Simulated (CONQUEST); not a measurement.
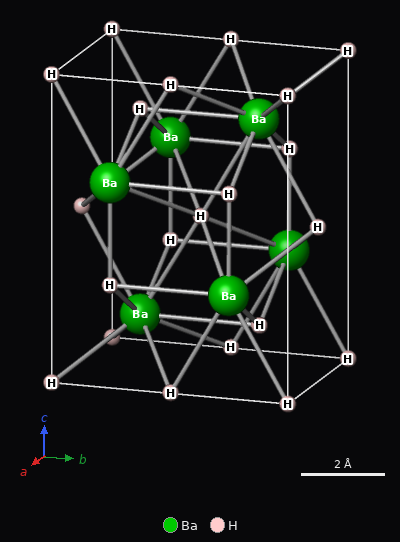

**Figure 1.** The input geometry (ball-and-stick view of the cell of the calculation, seen slightly off an axis).

# BaH₂: converge calculation

- system: BaH₂ (12 atoms in the cell)
- method: Kohn-Sham DFT of a periodic cell, LDA, PseudoDojo NC LDA, no spin polarisation (CONQUEST 1.3)

The structure derives from a Materials Project entry. It belongs to a series of runs on one base structure; here: grid_cutoff = 130.

Input:
```
IO.Title BaH2
IO.Coordinates coords.dat
IO.FractionalAtomicCoords T
IO.Iprint 2
IO.Iprint_init 1
General.NumberOfSpecies 2
General.PseudopotentialType hamann
AtomMove.TypeOfRun static
AtomMove.FullStress T
Grid.GridCutoff 130
DM.SolutionMethod diagon
Diag.MPMesh T
Diag.GammaCentred T
Diag.MPMeshX 5
Diag.MPMeshY 3
Diag.MPMeshZ 3
Diag.kT 0.00183747
minE.SCTolerance 1e-6
SC.MaxIters 100
IO.AtomChargeOutput T
%block ChemicalSpeciesLabel
1 137.330 Ba
2 1.010 H
%endblock
```

Launched with:
```bash
OMP_NUM_THREADS=1 Conquest
```

The program's output:
```
Simulation cell dimensions:     8.4320 a0 x    11.4428 a0 x    14.6047 a0

      Atomic coordinates (a0)
         Atom         X         Y         Z  Species
            1    0.0371    2.8370    9.7416        1
            2    4.2531    2.8370    2.4392        1
            3    4.1862    8.5634   12.1826        1
            4    8.4022    8.5634    4.8803        1
            5    4.2025   11.4341    7.3008        2
            6    8.4185   11.4341   14.6032        2
            7    4.1565    5.7435    7.3206        2
            8    8.3725    5.7435    0.0182        2
            9    0.0417    2.8468    4.8776        2
           10    4.2577    2.8468   12.1799        2
           11    4.1934    8.5940    2.3924        2
           12    8.4094    8.5940    9.6947        2

         Monkhorst-Pack mesh:   5 x   3 x   3 gamma-centred
        This calculation includes non-local pseudopotentials,
         with a maximum core radius of     10.78210748

    Job title: BaH2
    Job to be run: static calculation

    Ground state search:
      Support functions represented with PAO basis
      1:1 PAO to SF mapping
      Non-spin-polarised electrons
      Solving for the K matrix using diagonalisation
      Using Fermi-Dirac smearing

    Integration grid size:     48 x   60 x   80

    Integration grid spacing:  0.176 a0 x 0.191 a0 x 0.183 a0

    Number of species:  2
    --------------------------------------------------------
    |   #  mass (au)  Charge (e)  SF Rad (a0)  NSF  Label  |
    --------------------------------------------------------
    |   1    137.330      10.000       11.061   14  Ba     |
    |   2      1.010       1.000        7.056    5  H      |
    --------------------------------------------------------
          SCF tolerance:                 0.00000100
          SCF iterations:               100

    LibXC version:  6. 2. 2
    Using the LDA functional Slater exchange
    Using the LDA functional Perdew & Wang

           radial cut-off to be used is taken to be max PAO cut-off radius for this species:   10.782107

           greatest ang. mom. for making density from PAOs:  2

           radial cut-off to be used is taken to be max PAO cut-off radius for this species:    6.727264

           greatest ang. mom. for making density from PAOs:  1
    Minimum blocs/proc is     3600. Maximum blocs/proc is     3600
    set_atom_dens: In set_atomic_density, electrons :      48.000000000000
 matrix_size & matrix_size_padH =           96          96

    Screened ion int: energy:     -79.470054621419 Ha

    new_SC_potl: Starting.  Tolerance:  0.10000E-05

    PulayMixSC: Starting Pulay mixing, A_up =  0.500 A_dn =  0.500
    PulayMixSC: Spin non-polarised calculation.
          Harris-Foulkes Energy            :      -117.564879609155639 Ha
          (TS=0 as O(N) or entropic contribution is negligible)
          DFT Total Energy                 :      -117.377971956222680 Ha
          Total number of electrons        :        47.999999999998977
    PulayMixSC: Pulay iteration     1 residual:              0.44775E-02
          Harris-Foulkes Energy            :      -117.458900957948629 Ha
          (TS=0 as O(N) or entropic contribution is negligible)
          DFT Total Energy                 :      -117.455121633738855 Ha
          Total number of electrons        :        48.000075637865635
    PulayMixSC: Pulay iteration     2 residual:              0.76342E-03
          Harris-Foulkes Energy            :      -117.456802800458163 Ha
          (TS=0 as O(N) or entropic contribution is negligible)
          DFT Total Energy                 :      -117.456880673251533 Ha
          Total number of electrons        :        48.000151686055034
    PulayMixSC: Pulay iteration     3 residual:              0.23231E-03
          Harris-Foulkes Energy            :      -117.456889476345651 Ha
          (TS=0 as O(N) or entropic contribution is negligible)
          DFT Total Energy                 :      -117.456889891694317 Ha
          Total number of electrons        :        48.000205389235212
    PulayMixSC: Pulay iteration     4 residual:              0.38781E-04
          Harris-Foulkes Energy            :      -117.456891808300384 Ha
          (TS=0 as O(N) or entropic contribution is negligible)
          DFT Total Energy                 :      -117.456891341753590 Ha
          Total number of electrons        :        48.000214884202457
    PulayMixSC: Pulay iteration     5 residual:              0.71508E-05
          Harris-Foulkes Energy            :      -117.456891573049191 Ha
          (TS=0 as O(N) or entropic contribution is negligible)
          DFT Total Energy                 :      -117.456891482199694 Ha
          Total number of electrons        :        48.000214927873401
    PulayMixSC: Pulay iteration     6 residual:              0.19481E-05
          Harris-Foulkes Energy            :      -117.456891535465246 Ha
          (TS=0 as O(N) or entropic contribution is negligible)
          DFT Total Energy                 :      -117.456891532491170 Ha
          Total number of electrons        :        48.000214954785001
    PulayMixSC: Pulay iteration     7 residual:              0.35769E-06
    PulayMixSC: Reached SCF tolerance of  0.35769E-06 after      7 iterations
      | Number of electrons      =        48.000215
      |* band energy as 2Tr[K.H] =       -33.466453087128571 Ha
      |  screened ion-ion energy =       -79.470054621418598 Ha
      |  Ha correction           =         0.431582979796592 Ha
      |  XC correction           =        -4.951966172874828 Ha
      |* Harris-Foulkes energy   =      -117.456891535465246 Ha
      |* DFT total energy        =      -117.456891532491170 Ha
      |  estimated accuracy      =        -0.000000002974076 Ha

    force: Forces on atoms (Ha/a0)
    force:  Atom   X              Y              Z
    force:     1  -0.0007432444   0.0002234682   0.0001394160
    force:     2  -0.0007432444   0.0002234682   0.0001394160
    force:     3   0.0008773470   0.0001817739  -0.0014133870
    force:     4   0.0008773470   0.0001817739  -0.0014133870
    force:     5   0.0002006865   0.0000226143  -0.0000735197
    force:     6   0.0002006865   0.0000226143  -0.0000735197
    force:     7   0.0005271284  -0.0005364143  -0.0002476899
    force:     8   0.0005271284  -0.0005364143  -0.0002476899
    force:     9  -0.0008170107   0.0000570186  -0.0000988390
    force:    10  -0.0008170107   0.0000570186  -0.0000988390
    force:    11  -0.0000540817   0.0000282764   0.0017505600
    force:    12  -0.0000540817   0.0000282764   0.0017505600

    force: Maximum force :        0.00175056(Ha/a0) on atom        12 in z direction
    force: Force Residual:        0.00114339 Ha/a0
    force: Total stress:          2.84989844     0.00282557    -0.16718687 GPa
                             0.00282557     2.77752460    -0.00200104
                            -0.16718687    -0.00200104     2.58130140
    force: Average pressure:     -2.73624148 GPa

    force: Finished force
    get_E_and_F: Change in energy during last step of electronic optimisation:  0.37584E-07

    BIBLIOGRAPHY: Please consider citing the following references in the conquest.bib file

    CONQUEST:         Bowler2002pt, Miyazaki2004, Nakata2020
    Basis:            Bowler2019
    DM:               Bowler:2006xr
    Pseudopotentials: Hamann2013, Bowler2019
    XC references from LibXC:
      P. A. M. Dirac.,  Math. Proc. Cambridge Philos. Soc. 26, 376 (1930)
```

File coords.dat:
```
    8.4320053095     0.0000000000     0.0000000000
    0.0000000000    11.4428445996     0.0000000000
    0.0000000000     0.0000000000    14.6046616063
12
  0.0044015000   0.2479300000   0.6670185000 1 T T T
  0.5044015000   0.2479300000   0.1670185000 1 T T T
  0.4964695000   0.7483640000   0.8341585000 1 T T T
  0.9964695000   0.7483640000   0.3341585000 1 T T T
  0.4984005000   0.9992380000   0.4998975000 2 T T T
  0.9984005000   0.9992380000   0.9998975000 2 T T T
  0.4929480000   0.5019300000   0.5012490000 2 T T T
  0.9929480000   0.5019300000   0.0012490000 2 T T T
  0.0049505000   0.2487840000   0.3339765000 2 T T T
  0.5049505000   0.2487840000   0.8339765000 2 T T T
  0.4973180000   0.7510330000   0.1638090000 2 T T T
  0.9973180000   0.7510330000   0.6638090000 2 T T T
```

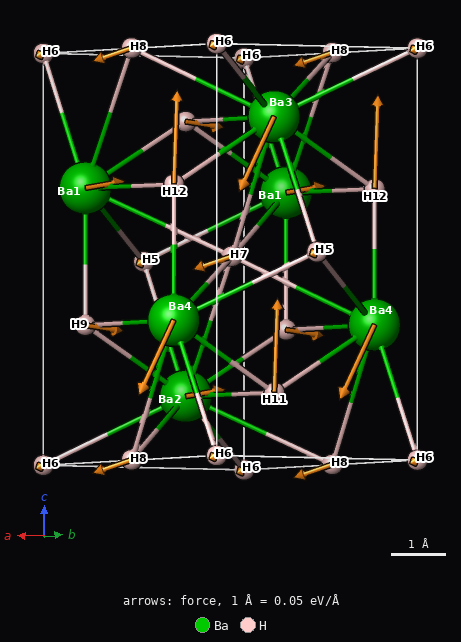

**Figure 2.** Forces on the atoms as orange arrows (ball-and-stick view of the cell of the calculation, seen at an oblique angle; atoms are numbered from 1 in the order of the input). The largest act on H11, H12 (0.09 eV/Å); Ba3, Ba4 (0.09 eV/Å); H7, H8, H9, H10 (0.04 eV/Å); Ba1, Ba2 (0.04 eV/Å). The geometry is not a stationary point of this energy.

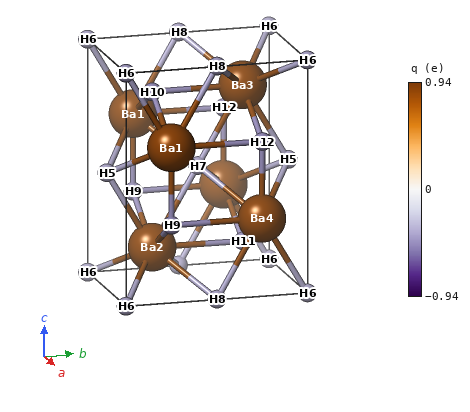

**Figure 3.** Mulliken charges, as the colour of each atom (ball-and-stick view of the cell of the calculation, seen slightly off an axis; atoms are numbered from 1 in the order of the input). By element: Ba +0.89 and H −0.50 to −0.40 e.

Summary:

| quantity | value |
| --- | --- |
| outcome | converged |
| space group (tolerance 0.01 Å) | P1 (1) |
| electrons treated | 48 |
| free energy | −3196.1648 eV |
| Fermi energy of the self-consistent step | −6.648 eV |
| gap on the k-point mesh | 1.62 eV |
| pressure | −2.74 GPa |
| largest force (length of the vector) | 0.090 eV/Å |
| hardware | 1 thread of AMD EPYC (Zen 3), 24 GiB of memory available, shared host |
| wall time | 1.9 min |
| peak memory | 2.2 GiB |
